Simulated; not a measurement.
## Pb$_{2}$TeS: band-structure calculation

The run: band-structure calculation of Pb$_{2}$TeS (R-3m, 4 atoms in the cell). Method and program: DFT PBE, spin-orbit coupling, plane waves, PAW.

The structure derives from a Materials Project entry. It belongs to a series of runs on one base structure; here: spin-orbit coupling: bands, spin texture, Fermi surface. Figures and captions count atoms from 1; the log counts them from 0 in places.

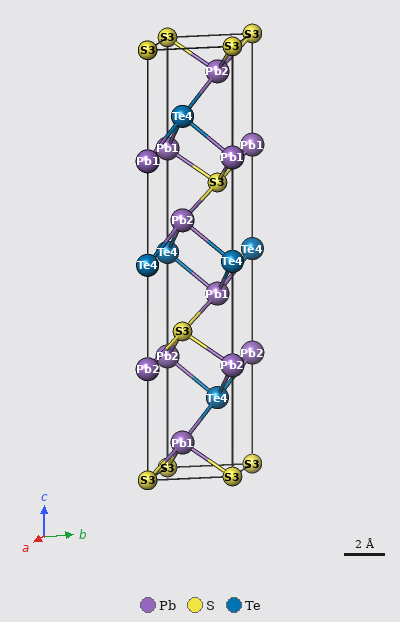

**Figure 1.** The structure as given in the input (ball-and-stick view of the cell 3 times as large as that of the calculation, set on its symmetry axes, seen slightly off an axis; atoms are numbered from 1 in the order of the input). An atom can appear more than once, as a periodic image. Near neighbours in the periodic cell (some may lie outside the picture): Pb has 3 S at 3.04 Å and 3 Te at 3.25 Å; S has 6 Pb at 3.04 Å; Te has 6 Pb at 3.25 Å.

### Key numbers

```csv
quantity,value
outcome,converged
space group (tolerance 0.01 Å),R-3m (166)
electrons treated,50
free energy,−31776.4002 eV
Fermi energy,8.007 eV
gap on the k-point mesh,0.02 eV
net moment of the cell,0.00 μB
integrated absolute moment,0.00 μB
pressure,−0.20 GPa
largest force (length of the vector),0.030 eV/Å
hardware,"8 threads of Arm Neoverse V1, 24 GiB of memory available, shared host"
wall time,80 s (CPU time 11 min)
peak memory,2.3 GiB
```

### Input
```yaml
crystal:
  lattice:
    - [2.2219761195, 1.2828585107, 7.2598917556]
    - [-2.2219761195, 1.2828585107, 7.2598917556]
    - [0.0, -2.5657170215, 7.2598917556]
  atoms:
    - { symbol: Pb, position: [0.741712, 0.741712, 0.741712] }
    - { symbol: Pb, position: [0.258288, 0.258288, 0.258288] }
    - { symbol: S, position: [0.0, 0.0, 0.0] }
    - { symbol: Te, position: [0.5, 0.5, 0.5] }
basis:
  ecutwfc: 420
  ecutrho_ratio: 4
kpoints:
  mp_grid: { grid: [8, 8, 8] }
  band_path:
    path:
      - [[0.0, 0.0, 0.0], [0.5, 0.5, 0.5], [0.81251692, 0.18748308, 0.5]]
      - [[0.5, -0.18748308, 0.18748308], [0.5, 0.0, 0.0], [0.0, 0.0, 0.0], [0.34374154, -0.34374154, 0.0]]
      - [[0.65625846, 0.0, 0.34374154], [0.5, 0.0, 0.5], [0.0, 0.0, 0.0]]
    npoints: 10
hamiltonian:
  xc: pbe
scf:
  occupations: { method: gaussian, width: 0.05 }
output:
  forces: true
  stress: true
  eigenvalues: true
  populations: true
  eigenstates:
    nscf_kmesh: { grid: [12, 12, 12] }
    de_dk: true
    e_range: [-2.5, 3.139227409895]
  write_density: true
  write_potential: true
  elf: true
  volumetric_format: npy
magnetization:
  noncollinear: true
  spin_orbit: true
```

Run as:
```bash
dft run input.yaml --threads 8 --pin off --max-ram 15360MiB --backend cpu --events-out ev --progress --plain --runs-dir out
```

### Output
```
basis.fft_grid_basis auto: the FFT boxes are laid along the combinations [[1, -1, 0], [0, 1, 0], [0, -1, 1]] of the cell's own vectors, 4.444, 7.700 and 4.444 Å long. The dense box has 30×54×30 points. Along the cell's own vectors, as sized, it would have 54×54×54, 3.24 times as many. Of the 12 symmetry operations that the crystal satisfies within crystal.symmetry.tolerance (time reversal apart; of a slab, those that keep its plane) the dense box along the cell's own vectors carries 12, and the one as laid loses 8 of those. basis.fft_grid_basis: typed keeps the cell's own vectors: state it where this run's energies or levels are differenced outside the engine with another run's, or held beside a run that keeps those vectors. Those combinations have planes normal to reciprocal vector 3, as the cell's own vectors have. Each planar average written beside output.write_density, output.write_potential has a row for each plane of the box: 30. The volumetric files lie along those combinations, not along the cell's own vectors: a cube or XSF file states them, and fields.json those of NumPy files.
Engine: dft, aarch64-unknown-linux-gnu
Pseudopotentials: kind: paw_fr
Pseudopotential: Pb, paw_fr, valence charge 14, recommended cutoff 420 eV (normal), Pb.paw#standard-fr
Pseudopotential: S, paw_fr, valence charge 6, recommended cutoff 420 eV (normal), S.paw#standard-fr
Pseudopotential: Te, paw_fr, valence charge 16, recommended cutoff 420 eV (normal), Te.paw#standard-fr
Functional definition: PBE
  parameter kappa = 0.804
  parameter beta = 0.06672455060314922
  exchange = pbe_x(kappa = kappa, mu = beta*pi^2/3)
  correlation = pbe_c(beta = beta)
non-collinear run that drives no moment, with spin-orbit: no starting moment large enough to seed its density (crystal.atoms[].spin), no starting occupations that ask for one, no magnetisation constraint and no magnetic field, so the semilocal B_xc is pinned to zero
Crystal: 4 atoms, lattice volume = 124.165 Å³
Basis set: ecut = 420 eV, 2437 PW (Γ), FFT grids on a1−a2, a2, −a2+a3, exchange–correlation on 60×108×60 points (8 copies of the dense FFT grid, shifted against one another)
Bands: 60, of which v1, the nominal top of the filled ones, is band 50 counted from 1 (49 counted from 0)
Symmetry: 12 space group operations + 12 with time reversal
Magnetic group: BNS 166.98 (UNI 1328), of the structure as read, at distance tolerance 5.0e-5 Å
k-points: 65 of 512
Projection manifold: j_resolved (fully-relativistic pseudo-atomic orbitals)
Non-local potential: Pb, projectors of the file, l = 0: 2, l = 1: 4, l = 2: 4, l = 3: 4
Non-local potential: S, projectors of the file, l = 0: 2, l = 1: 4, l = 2: 4
Non-local potential: Te, projectors of the file, l = 0: 2, l = 1: 4, l = 2: 4, l = 3: 4
PAW form: soft (Blöchl's): semilocal exchange-correlation on the pseudo side does not see the compensation charge
PAW one-centre angular grid: Pb, 590 points (default); XC on 96 Gauss nodes
PAW one-centre angular grid: S, 110 points (default); XC on 64 Gauss nodes
PAW one-centre angular grid: Te, 590 points (default); XC on 64 Gauss nodes
Initial density: superposition of atomic densities (chi_scale 0.1, normalization cell, long waves kept (reshape's long-wave potential 0.20 eV rms))
Initial wavefunctions: pseudopotential atomic-orbital guess
Functional: x = pbe(κ = 0.804, μ = 0.2195149727645171), c = pbe(β = 0.06672455060314922)
SCF iter   1: F=—  HF=-31777.385248 eV  |F-HF|=—  |Δ(HF+E_count)|=         —  Δρ=2.80e-2  dr2=3.60e0  dr2_m=0.00e0 (ungated)  ethr=3.10e-3  |M|=0.00e0 ∫|m|=0.00e0 μB  |m|>n=0.0e0 m-floor=0.0e0 τ_xc=0.0e0  β_m=0.30  ⟨swp⟩=9.1  Hψ=10050  notcnv=0  defer=4
preconditioner: auto → Resta (q_TF=auto, 2.345 Å⁻¹)  ε∞=3.5  [insulator: Δε(μ)=0.505 eV  Ē_g=13.340 eV  σ=0.050 eV  W_gap=1.00  n_scr=28 (ndim 8)  ℏωp=21.1 eV  f_vac=0.000  D(μ)=0.00/eV (n_scr^D=0)  ε∞_Penn≈3.5]
spin=Noncollinear: Resta preconditioning applied to the charge; magnetization (m_x, m_y, m_z) channels mix plain (no charge-response kernel on spin).
SCF iter   2: F=—  HF=-31776.704359 eV  |F-HF|=—  |Δ(HF+E_count)|=   6.81e-1  Δρ=1.70e-2  dr2=1.24e0  dr2_m=0.00e0 (ungated)  ethr=3.10e-3  |M|=0.00e0 ∫|m|=0.00e0 μB  |m|>n=0.0e0 m-floor=0.0e0 τ_xc=0.0e0  β_m=0.50  ⟨swp⟩=3.0  Hψ=2649  notcnv=0  defer=286
SCF iter   3: F=—  HF=-31776.390684 eV  |F-HF|=—  |Δ(HF+E_count)|=   3.14e-1  Δρ=4.47e-3  dr2=2.01e-2  dr2_m=0.00e0 (ungated)  ethr=2.47e-3  |M|=0.00e0 ∫|m|=0.00e0 μB  |m|>n=0.0e0 m-floor=0.0e0 τ_xc=0.0e0  β_m=0.65  ⟨swp⟩=3.0  Hψ=2636  notcnv=0  defer=286
SCF iter   4: F=—  HF=-31776.398275 eV  |F-HF|=—  |Δ(HF+E_count)|=   7.59e-3  Δρ=1.63e-3  dr2=3.98e-3  dr2_m=0.00e0 (ungated)  ethr=4.01e-5  |M|=0.00e0 ∫|m|=0.00e0 μB  |m|>n=0.0e0 m-floor=0.0e0 τ_xc=0.0e0  β_m=0.75  ⟨swp⟩=3.1  Hψ=4022  notcnv=0  defer=278
SCF iter   5: F=—  HF=-31776.400018 eV  |F-HF|=—  |Δ(HF+E_count)|=   1.74e-3  Δρ=3.46e-4  dr2=3.72e-4  dr2_m=0.00e0 (ungated)  ethr=7.95e-6  |M|=0.00e0 ∫|m|=0.00e0 μB  |m|>n=0.0e0 m-floor=0.0e0 τ_xc=0.0e0  β_m=0.76  ⟨swp⟩=2.0  Hψ=2447  notcnv=0  defer=278
SCF iter   6: F=—  HF=-31776.400111 eV  |F-HF|=—  |Δ(HF+E_count)|=   9.30e-5  Δρ=1.40e-4  dr2=4.36e-5  dr2_m=0.00e0 (ungated)  ethr=7.43e-7  |M|=0.00e0 ∫|m|=0.00e0 μB  |m|>n=0.0e0 m-floor=0.0e0 τ_xc=0.0e0  β_m=0.86  ⟨swp⟩=2.0  Hψ=2295  notcnv=0  defer=278
SCF iter   7: F=—  HF=-31776.400141 eV  |F-HF|=—  |Δ(HF+E_count)|=   2.98e-5  Δρ=3.97e-5  dr2=3.00e-6  dr2_m=0.00e0 (ungated)  ethr=8.73e-8  |M|=0.00e0 ∫|m|=0.00e0 μB  |m|>n=0.0e0 m-floor=0.0e0 τ_xc=0.0e0  β_m=0.93  ⟨swp⟩=2.0  Hψ=2463  notcnv=0  defer=278
SCF iter   8: F=—  HF=-31776.400168 eV  |F-HF|=—  |Δ(HF+E_count)|=   2.78e-5  Δρ=1.11e-5  dr2=2.02e-7  dr2_m=0.00e0 (ungated)  ethr=6.01e-9  |M|=0.00e0 ∫|m|=0.00e0 μB  |m|>n=0.0e0 m-floor=0.0e0 τ_xc=0.0e0  β_m=0.95  ⟨swp⟩=2.0  Hψ=3115  notcnv=0  defer=278
SCF iter   9: F=—  HF=-31776.400169 eV  |F-HF|=—  |Δ(HF+E_count)|=   2.44e-7  Δρ=2.30e-6  dr2=1.09e-8  dr2_m=0.00e0 (ungated)  ethr=4.05e-10  |M|=0.00e0 ∫|m|=0.00e0 μB  |m|>n=0.0e0 m-floor=0.0e0 τ_xc=0.0e0  β_m=0.94  ⟨swp⟩=2.8  Hψ=3351  notcnv=0  defer=278
SCF iter  10: F=—  HF=-31776.400169 eV  |F-HF|=—  |Δ(HF+E_count)|=   5.49e-9  Δρ=5.41e-7  dr2=4.87e-10  dr2_m=0.00e0 (ungated)  ethr=2.19e-11  |M|=0.00e0 ∫|m|=0.00e0 μB  |m|>n=0.0e0 m-floor=0.0e0 τ_xc=0.0e0  β_m=0.97  ⟨swp⟩=3.0  Hψ=3442  notcnv=0  defer=278
SCF iter  11: F=—  HF=-31776.400169 eV  |F-HF|=—  |Δ(HF+E_count)|=  7.09e-10  Δρ=1.73e-7  dr2=5.48e-11  dr2_m=0.00e0 (ungated)  ethr=1.00e-12  |M|=0.00e0 ∫|m|=0.00e0 μB  |m|>n=0.0e0 m-floor=0.0e0 τ_xc=0.0e0  β_m=0.99  ⟨swp⟩=3.0  Hψ=3438  notcnv=0  defer=278
SCF iter  12: F=-31776.400169 eV  HF=-31776.400169 eV  |F-HF|=1.09e-11  |Δ(HF+E_count)|=  2.55e-11  Δρ=5.34e-8  dr2=5.60e-12  dr2_m=0.00e0 (ungated)  ethr=1.00e-12  |M|=0.00e0 ∫|m|=0.00e0 μB  |m|>n=0.0e0 m-floor=0.0e0 τ_xc=0.0e0  ⟨swp⟩=14.4  Hψ=11422  notcnv=0
SCF 1 converged in 12 iterations: F = -31776.400169 eV  dr2 = 5.60e-12
  greatest PAW one-centre occupation: 0.997 electrons in one spin orbital (limit 2), on the Te atom at site 3 (counted from 0), in its partial waves of l = 2
```

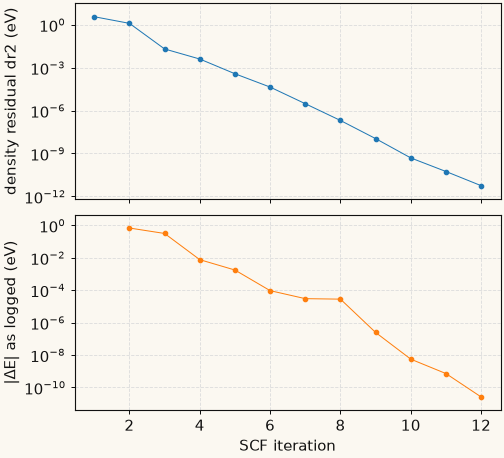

**Figure 2.** Convergence of the self-consistent field: density residual dr2 and size of the energy change against the SCF iteration. The residual falls at every step.

```
NSCF: frozen V_eff on 73 k-points
NSCF: frozen V_eff on 189 k-points
SCF converged after 12 iterations
Magnetization: |M| = 0.0000 μB,  M = (+0.0000, +0.0000, +0.0000) μB
Absolute magnetization: 0.0000 μB (∫|m|)
  site 0: m = (+0.0000, +0.0000, +0.0000) μB, |m| = 0.0000 μB  (R = 1.25 Å)
  site 1: m = (+0.0000, +0.0000, +0.0000) μB, |m| = 0.0000 μB  (R = 1.25 Å)
  site 2: m = (+0.0000, +0.0000, +0.0000) μB, |m| = 0.0000 μB  (R = 1.25 Å)
  site 3: m = (+0.0000, +0.0000, +0.0000) μB, |m| = 0.0000 μB  (R = 1.34 Å)
Free energy (F): -31776.400169 eV
Harris-Foulkes:  -31776.400169 eV  (|F-HF|=1.09e-11)
Internal energy: -31776.399975 eV  (E = F + TS)
E sigma→0 (E₀):  -31776.400072 eV
Entropy (-TS):   -0.000193 eV (-0.048 meV/atom)
Fermi energy:    8.007256 eV
--- Per-component energies (eV) ---
  E_band       = -394.363227
  E_kinetic    = 861.082556
  E_local      = -3763.750884  (includes V_loc(G=0)·N_el)
  E_nonlocal   = 420.090600
  E_hartree    = 1797.036900
  E_xc         = -662.988598
  E_vxc        = -456.250185  (∫ρ·V_xc dr)
  E_paw        = -26152.436105  (= ΣΔE_a)
  E_vpaw       = -1049.609003  (= ΣTr[D̂ρ^β])
  E_aug_tail   = -0.000092  (compensation charges beyond the density's cutoff)
  E_ewald      = -4275.434350
  E_smearing   = -0.000193  (= −TS)
  E_closure    = -0.000000  (closes the sum)
  Σ components = -31776.400169   (vs F -31776.400169, Δ=0.00e0)
--- Forces (eV/Å), atoms counted from 1 ---
  atom   1  Pb     0.00000000     0.00000000    -0.02998248
  atom   2  Pb    -0.00000000    -0.00000000     0.02998248
  atom   3  S     -0.00000000     0.00000000     0.00000000
  atom   4  Te    -0.00000000     0.00000000    -0.00000000
  max |Σ_I F_I| component: 1.04e-17 eV/Å
--- Stress (GPa, compression-positive) ---
       -0.214624       0.000000       0.000000
        0.000000      -0.214624      -0.000000
        0.000000      -0.000000      -0.177343
  P = ⅓ Tr σ = -0.2022 GPa (-2.022 kbar)
--- Band table (eV; the first three rows and the last of 65) ---
  k-point 0: bands = ["-29.0240", "-29.0240", "-29.0059", "-29.0059", "-27.5604", "-27.5604", "-27.5539", "-27.5539", "-27.5369", "-27.5369", "-10.1134", "-10.1134", "-10.1125", "-10.1125", "-10.1109", "-10.1109", "-10.1040", "-10.1040", "-7.5615", "-7.5615", "-7.5456", "-7.5456", "-7.5449", "-7.5449", "-7.5390", "-7.5390", "-7.5289", "-7.5289", "-7.5263", "-7.5263", "-4.7045", "-4.7045", "-3.0549", "-3.0549", "-0.3756", "-0.3756", "2.0670", "2.0670", "5.8010", "5.8010", "6.0931", "6.0931", "6.3146", "6.3146", "6.9804", "6.9804", "7.5211", "7.5211", "8.0172", "8.0172", "8.0719", "8.0719", "9.4861", "9.4861", "10.1684", "10.1684", "10.9245", "10.9245", "13.1568", "13.1568"]
  k-point 1: bands = ["-29.0240", "-29.0240", "-29.0059", "-29.0059", "-27.5604", "-27.5604", "-27.5539", "-27.5539", "-27.5368", "-27.5368", "-10.1134", "-10.1134", "-10.1122", "-10.1122", "-10.1102", "-10.1102", "-10.1049", "-10.1049", "-7.5632", "-7.5632", "-7.5465", "-7.5465", "-7.5440", "-7.5440", "-7.5381", "-7.5381", "-7.5332", "-7.5332", "-7.5251", "-7.5251", "-4.6064", "-4.6064", "-2.9785", "-2.9785", "-0.2658", "-0.2658", "1.7465", "1.7465", "5.6522", "5.6522", "5.8211", "5.8211", "6.1795", "6.1795", "6.7450", "6.7450", "7.0514", "7.0514", "7.4008", "7.4008", "9.0140", "9.0140", "10.1170", "10.1170", "10.4136", "10.4136", "11.1277", "11.1277", "12.2095", "12.2095"]
  k-point 2: bands = ["-29.0240", "-29.0240", "-29.0057", "-29.0057", "-27.5603", "-27.5603", "-27.5539", "-27.5539", "-27.5366", "-27.5366", "-10.1135", "-10.1135", "-10.1123", "-10.1123", "-10.1087", "-10.1087", "-10.1059", "-10.1059", "-7.5708", "-7.5708", "-7.5525", "-7.5525", "-7.5440", "-7.5440", "-7.5380", "-7.5380", "-7.5325", "-7.5325", "-7.5212", "-7.5212", "-4.3399", "-4.3399", "-2.7770", "-2.7770", "-0.0306", "-0.0306", "1.1035", "1.1035", "4.4788", "4.4788", "5.5860", "5.5860", "5.9735", "5.9735", "6.3650", "6.3650", "6.8563", "6.8563", "7.3109", "7.3109", "9.2803", "9.2803", "9.9921", "9.9921", "10.9499", "10.9499", "11.4829", "11.4829", "12.3307", "12.3307"]
  k-point 64: bands = ["-29.0240", "-29.0240", "-29.0059", "-29.0059", "-27.5604", "-27.5604", "-27.5539", "-27.5539", "-27.5369", "-27.5369", "-10.1121", "-10.1121", "-10.1117", "-10.1117", "-10.1112", "-10.1112", "-10.1056", "-10.1056", "-7.5559", "-7.5559", "-7.5448", "-7.5448", "-7.5439", "-7.5439", "-7.5408", "-7.5408", "-7.5307", "-7.5307", "-7.5300", "-7.5300", "-4.5656", "-4.5656", "-3.4300", "-3.4300", "0.5760", "0.5760", "1.2174", "1.2174", "5.9091", "5.9091", "6.0905", "6.0905", "6.3705", "6.3705", "7.0795", "7.0795", "7.3083", "7.3083", "7.4397", "7.4397", "9.3591", "9.3591", "9.6590", "9.6590", "10.7598", "10.7598", "11.0743", "11.0743", "11.1755", "11.1755"]
--- Löwdin populations: 4 sites ---
  site symbol       q [e]
     0     Pb     13.6400
     1     Pb     13.6400
     2      S      6.4508
     3     Te     16.1611
  spilling = 0.002163 (of n_electrons = 50.000000)
--- Fermi surface from the table of eigenstates not read: on its mesh, or on one of the eight of every second point, the electrons fill whole bands (an insulator's do; a metal wants a denser output.eigenstates.nscf_kmesh) ---
```

### File populations.tsv
```
# site	symbol	l	j	q
# orbitals = lowdin
# n_electrons = 50.000000
# spilling = 0.002163
0	Pb	0_6S	0.5	1.938501
0	Pb	1_6P	0.5	0.701306
0	Pb	1_6P	1.5	1.003009
0	Pb	2_5D	1.5	3.999047
0	Pb	2_5D	2.5	5.998132
1	Pb	0_6S	0.5	1.938501
1	Pb	1_6P	0.5	0.701306
1	Pb	1_6P	1.5	1.003009
1	Pb	2_5D	1.5	3.999047
1	Pb	2_5D	2.5	5.998132
2	S	0_3S	0.5	1.822064
2	S	1_3P	0.5	1.566017
2	S	1_3P	1.5	3.062686
3	Te	0_5S	0.5	1.793683
3	Te	1_5P	0.5	1.542154
3	Te	1_5P	1.5	2.826930
3	Te	2_4D	1.5	3.999280
3	Te	2_4D	2.5	5.999026
```

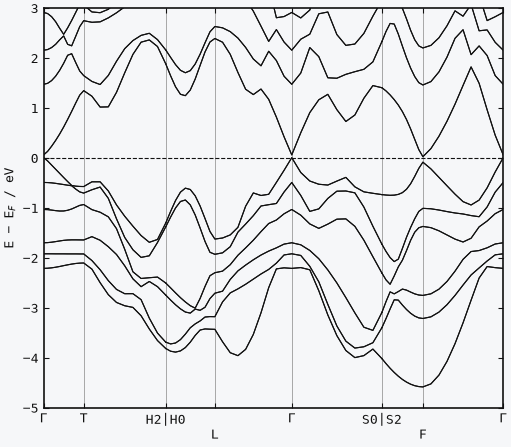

**Figure 3.** Band structure along Γ–T–H2|H0–L–Γ–S0|S2–F–Γ, with energies from the Fermi level.

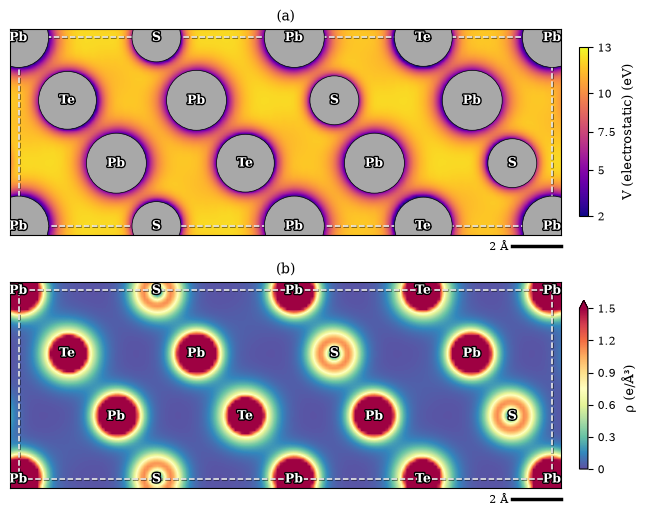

**Figure 4.** (a) electrostatic potential (local pseudopotential plus Hartree) felt by an electron; (b) valence charge density (pseudo) on the (110) plane of the conventional cell. Grey discs, where drawn, cover atomic cores. Pb–S (3.04 Å): ρ is about 0.2 e/Å³ halfway. Te–Pb (3.25 Å): ρ at the midpoint is about 0.19 e/Å³. Away from the nuclei the density in this plane falls to 0.02 e/Å³ at its lowest. Outside the cores the potential energy rises away from the atoms and is highest about 2.7 Å from the nearest atoms; outside the discs it spans about 10 eV, and its zero is arbitrary. Core electrons are frozen (PAW), so the fields are smoothed inside the atomic spheres.

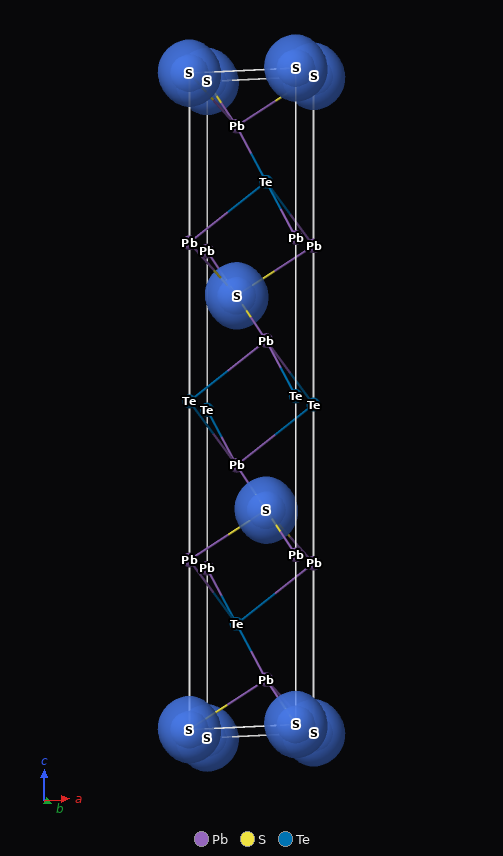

**Figure 5.** Isosurface of the ELF at 0.8 (blue), seen at an oblique angle. Only the valence region is drawn (cores and ρ < 0.01 e/Å³ removed). Sticks mark near contacts. The outline is the cell set on symmetry axes. Profiles from the grid: Pb–S (3.04 Å): the ELF peaks at about 0.85 in the valence shell of S, 0.8 Å from its nucleus, and drops to about 0.20 between the two atoms. Te–Pb (3.25 Å): the ELF peaks at about 0.65 in the valence shell of Te, 1.3 Å from its nucleus, and drops to about 0.25 between the two atoms.
